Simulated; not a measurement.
# How the atoms sit in Ca₃WO₆

Ca₃WO₆, trigonal, space group R3̄ (No. 148), with a = 9.358 Å and c = 10.968 Å. This is the relaxed structure, by r²SCAN.

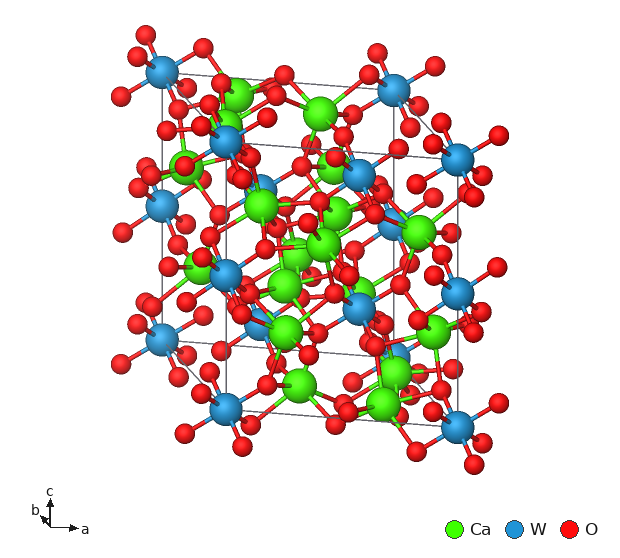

Thin lines mark the conventional cell. Atoms beyond the cell are drawn where they complete the neighbours of those inside.

## Questions

1. How many O atoms surround each Ca, and how far away?
2. How many O atoms surround each W, and how are they arranged?
3. And seen from O: to which atoms is it bound?

## Answers

1. Six O, five at 2.29–2.36 Å and one at 2.44 Å.
2. Six O, at the corners of an octahedron, 1.93 Å away.
3. To three Ca and one W.

Whether Ca₃WO₆ takes this structure at room conditions isn't tested here.

Run time: 42 s on 4 threads of Arm Neoverse V2, shared host (cell relaxation, r2SCAN, Ca3WO6, 20 atoms, k-mesh 4×4×4, cutoff 500 eV).
